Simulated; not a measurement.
# Trimethylantimony (C3H9Sb): single points with varied inputs, part 2 of 2

Gaussian basis; the settings change from run to run. Earlier steps stand in the parts before.

### Step 7. BLYP/def2-TZVP

Contents of in.yaml:

```yaml
crystal:
  periodic: [false, false, false]
  atoms:
    - {symbol: C, position_ang: [-0.618315, 1.607866, -0.610353]}
    - {symbol: Sb, position_ang: [0.663605, -0.087150, -0.979955]}
    - {symbol: C, position_ang: [1.540202, -0.073392, 0.990925]}
    - {symbol: C, position_ang: [-0.841675, -1.552101, -0.488992]}
    - {symbol: H, position_ang: [-0.022609, 2.521221, -0.584815]}
    - {symbol: H, position_ang: [-1.133639, 1.485004, 0.343306]}
    - {symbol: H, position_ang: [-1.354152, 1.694234, -1.410866]}
    - {symbol: H, position_ang: [0.757846, 0.009901, 1.746637]}
    - {symbol: H, position_ang: [2.101124, -0.995110, 1.150751]}
    - {symbol: H, position_ang: [2.224258, 0.771136, 1.083559]}
    - {symbol: H, position_ang: [-0.379942, -2.535345, -0.390123]}
    - {symbol: H, position_ang: [-1.586405, -1.595467, -1.284752]}
    - {symbol: H, position_ang: [-1.329799, -1.285397, 0.449477]}
basis:
  gaussian: {orbitals: def2-TZVP}
hamiltonian: {xc: {name: BLYP}}
output: {forces: true}
```

On the command line:

```sh
$ dft run in.yaml --threads 4 --pin off --events-out ev --progress --plain --max-ram 10444MiB
```

Standard output, cut to the lines that bear on the results:

```text
Functional definition: BLYP
  name "BLYP"
  cite "Becke, Phys. Rev. A 38, 3098 (1988) doi:10.1103/PhysRevA.38.3098"
  cite "Lee, Yang & Parr, Phys. Rev. B 37, 785 (1988) doi:10.1103/PhysRevB.37.785"
[...]
1319 factors; their error is unknown
[...]
mean field -9793.36289869 eV, -359.8994483472 hartree, gradient 4.1e-5 eV, S^2 0.000000; 0 other end points of the search recorded, 0 dependent functions left out
[...]
reference -9793.36329502 eV, -359.8994629118 hartree; 25, 25 occupied and 172, 172 virtual orbitals, 1319 factors
Total energy: -9793.36329502 eV, -359.8994629118 hartree
Atom 0 at    -0.618315     1.607866    -0.610353 Å, force    -0.241759     0.331548     0.057749 eV/Å
Atom 1 at     0.663605    -0.087150    -0.979955 Å, force     0.558835    -0.071447    -0.828020 eV/Å
Atom 2 at     1.540202    -0.073392     0.990925 Å, force     0.182318     0.001352     0.372156 eV/Å
Atom 3 at    -0.841675    -1.552101    -0.488992 Å, force    -0.285462    -0.289020     0.081461 eV/Å
Atom 4 at    -0.022609     2.521221    -0.584815 Å, force     0.078515     0.161308     0.005918 eV/Å
Atom 5 at    -1.133639     1.485004     0.343306 Å, force    -0.101989     0.013675     0.150641 eV/Å
Atom 6 at    -1.354152     1.694234    -1.410866 Å, force    -0.127489     0.033460    -0.121926 eV/Å
Atom 7 at     0.757846     0.009901     1.746637 Å, force    -0.101422     0.012804     0.151179 eV/Å
Atom 8 at     2.101124    -0.995110     1.150751 Å, force     0.098890    -0.142547     0.045720 eV/Å
Atom 9 at     2.224258     0.771136     1.083559 Å, force     0.117974     0.130535     0.035378 eV/Å
Atom 10 at    -0.379942    -2.535345    -0.390123 Å, force     0.055089    -0.169781     0.018636 eV/Å
Atom 11 at    -1.586405    -1.595467    -1.284752 Å, force    -0.131519    -0.024416    -0.119684 eV/Å
Atom 12 at    -1.329799    -1.285397     0.449477 Å, force    -0.101981     0.012529     0.150790 eV/Å
Dipole moment:    -0.057387     0.007319     0.085047 e Å
```

Run time: 1.4 s. Hardware: 4 threads of Intel Xeon Platinum 8488C, shared host; peak memory 0.26 GiB.

Largest force 1.002 eV/Å, dipole 0.49 D.

### Step 8. PBE/STO-3G

Set apart from the defaults: charge -1, multiplicity 2, atoms shaken by 0.03 Å, a grid of angular degree 23, D4 dispersion, the search for lower states set to full.

Contents of in.yaml:

```yaml
crystal:
  periodic: [false, false, false]
  atoms:
    - {symbol: C, position_ang: [-0.603813, 1.587401, -0.666101]}
    - {symbol: Sb, position_ang: [0.616845, -0.046028, -0.978744]}
    - {symbol: C, position_ang: [1.499986, -0.118260, 1.003242]}
    - {symbol: C, position_ang: [-0.823035, -1.593771, -0.469339]}
    - {symbol: H, position_ang: [-0.017299, 2.541309, -0.567318]}
    - {symbol: H, position_ang: [-1.102932, 1.467422, 0.281006]}
    - {symbol: H, position_ang: [-1.375185, 1.704312, -1.443789]}
    - {symbol: H, position_ang: [0.785204, 0.069267, 1.774870]}
    - {symbol: H, position_ang: [2.074462, -1.002482, 1.142496]}
    - {symbol: H, position_ang: [2.231024, 0.784417, 1.068102]}
    - {symbol: H, position_ang: [-0.364531, -2.514167, -0.373471]}
    - {symbol: H, position_ang: [-1.627283, -1.587089, -1.276413]}
    - {symbol: H, position_ang: [-1.383697, -1.263953, 0.506725]}
basis:
  gaussian: {orbitals: STO-3G, final_grid: {core_spheres: 8, valence_spheres: 7, degree: 23}}
total_charge: -1
magnetization: {spin_polarized: true, initial_magnetization: 1}
hamiltonian: {xc: {name: PBE}, dispersion: d4}
scf: {lower_state_search: full}
output: {forces: true}
```

The command is unchanged.

Standard output, cut to the lines that bear on the results:

```text
Functional definition: PBE
  name "PBE"
  cite "Perdew, Burke & Ernzerhof, Phys. Rev. Lett. 77, 3865 (1996) doi:10.1103/PhysRevLett.77.3865"
  parent pbe
[...]
619 factors; integrals over basis functions are off by at most 2.8e-5 eV
[...]
mean field -173355.75251664 eV, -6370.7064002373 hartree, gradient 2.5e-5 eV, S^2 0.751260; 5 other end points of the search recorded, 0 dependent functions left out
[...]
reference -173355.75253243 eV, -6370.7064008173 hartree; 40, 39 occupied and 11, 12 virtual orbitals, 619 factors
Total energy: -173356.07886196 eV, -6370.7183932063 hartree
Atom 0 at    -0.603813     1.587401    -0.666101 Å, force     0.640585     0.848122     0.081333 eV/Å
Atom 1 at     0.616845    -0.046028    -0.978744 Å, force     2.531090     1.492795    -5.971809 eV/Å
Atom 2 at     1.499986    -0.118260     1.003242 Å, force     0.899882     2.322546     0.786798 eV/Å
Atom 3 at    -0.823035    -1.593771    -0.469339 Å, force    -4.063805     3.079630     2.471886 eV/Å
Atom 4 at    -0.017299     2.541309    -0.567318 Å, force    -0.637571    -0.121077    -0.328756 eV/Å
Atom 5 at    -1.102932     1.467422     0.281006 Å, force    -0.838311     0.055863     0.933831 eV/Å
Atom 6 at    -1.375185     1.704312    -1.443789 Å, force    -0.188649     0.489113    -0.059704 eV/Å
Atom 7 at     0.785204     0.069267     1.774870 Å, force    -0.769477    -0.329669     1.654855 eV/Å
Atom 8 at     2.074462    -1.002482     1.142496 Å, force     0.763256    -1.370831     0.783462 eV/Å
Atom 9 at     2.231024     0.784417     1.068102 Å, force    -1.050008    -1.590050    -0.199713 eV/Å
Atom 10 at    -0.364531    -2.514167    -0.373471 Å, force     0.855055    -3.143289     0.433104 eV/Å
Atom 11 at    -1.627283    -1.587089    -1.276413 Å, force     1.069774    -0.382687     0.812369 eV/Å
Atom 12 at    -1.383697    -1.263953     0.506725 Å, force     0.788180    -1.350466    -1.397655 eV/Å
Dipole moment:    -0.115598     0.124356     0.047934 e Å
```

Run time: 1.3 s. Hardware: 4 threads of Intel Xeon Platinum 8488C, shared host.

Largest force 6.656 eV/Å, ⟨S²⟩ 0.751.

### Step 9. PBE/STO-3G

This run has atoms shaken by 0.15 Å, the search for lower states set to off.

Contents of in.yaml:

```yaml
crystal:
  periodic: [false, false, false]
  atoms:
    - {symbol: C, position_ang: [-0.393037, 1.601045, -0.502029]}
    - {symbol: Sb, position_ang: [0.436326, -0.102372, -0.855898]}
    - {symbol: C, position_ang: [1.767007, -0.034593, 0.977876]}
    - {symbol: C, position_ang: [-1.120984, -1.416897, -0.716066]}
    - {symbol: H, position_ang: [0.298746, 2.702520, -0.660768]}
    - {symbol: H, position_ang: [-1.255550, 1.487917, 0.454408]}
    - {symbol: H, position_ang: [-1.426802, 1.654726, -1.546248]}
    - {symbol: H, position_ang: [0.976031, -0.162832, 1.697834]}
    - {symbol: H, position_ang: [1.996297, -0.828650, 1.168904]}
    - {symbol: H, position_ang: [2.277050, 0.796899, 0.864351]}
    - {symbol: H, position_ang: [-0.425876, -2.526041, -0.400971]}
    - {symbol: H, position_ang: [-1.509350, -1.662962, -1.609328]}
    - {symbol: H, position_ang: [-1.577393, -1.316140, 0.394217]}
basis:
  gaussian: {orbitals: STO-3G}
hamiltonian: {xc: {name: PBE}}
scf: {lower_state_search: off}
```

Same command.

Standard output, cut to the lines that bear on the results:

```text
Functional definition: PBE
  name "PBE"
  cite "Perdew, Burke & Ernzerhof, Phys. Rev. Lett. 77, 3865 (1996) doi:10.1103/PhysRevLett.77.3865"
  parent pbe
[...]
618 factors; integrals over basis functions are off by at most 3.6e-5 eV
[...]
mean field -173354.49401997 eV, -6370.6601513376 hartree, gradient 4.7e-6 eV, S^2 0.000000; 0 other end points of the search recorded, 0 dependent functions left out
reference -173354.49404708 eV, -6370.6601523338 hartree; 39, 39 occupied and 12, 12 virtual orbitals, 618 factors
Total energy: -173354.49404708 eV, -6370.6601523338 hartree
Checks for a lower state left out: stability, starts, cluster_reference, orbital_swaps, neighbouring_geometries, increment
```

Run time: 0.35 s. Hardware: 4 threads of Intel Xeon Platinum 8488C, shared host.

### Step 10. All runs side by side

```
                 level  charge  multiplicity  geometry  functions  energy (eV)     time
         B2PLYP/STO-3G       0             1    scaled         51  -173362.974    1.6 s
  PBE0-DH/ANO-RCC-VTZP       1             2   relaxed        284  -179584.563  1.9 min
B2GP-PLYP/ANO-RCC-VTZP       0             1    shaken        284  -179582.789     38 s
  B2GP-PLYP/def2-mTZVP       0             1    shaken        120    -9779.378    1.6 s
        BLYP/def2-TZVP       1             2    scaled        197    -9782.705    3.9 s
        BLYP/def2-TZVP       0             1   relaxed        197    -9793.363    1.4 s
            PBE/STO-3G      -1             2    shaken         51  -173356.079    1.3 s
            PBE/STO-3G       0             1    shaken         51  -173354.494   0.35 s
```

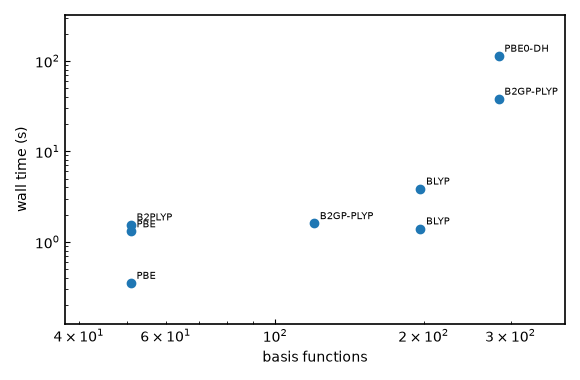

Wall time against the number of basis functions (shared host).

### Step 11. What came out

The summary covers parts 1 to 2.

| quantity | value |
| --- | --- |
| runs | 8 |
| quickest | PBE/STO-3G, 0.35 s |
| slowest | PBE0-DH/ANO-RCC-VTZP, 1.9 min |

In words: The runs differ in state or geometry as well as level, so their energies can't be set against each other. Run time spans a factor of 324, from PBE/STO-3G to PBE0-DH/ANO-RCC-VTZP. The jobs differ in tasks and options as well as level. At the PBE0-D4/def2-TZVP geometry and in the same state, the sound runs without point charges leave forces up to 1.00 eV/Å (BLYP/def2-TZVP), against 11.5 eV/Å where the atoms were moved.
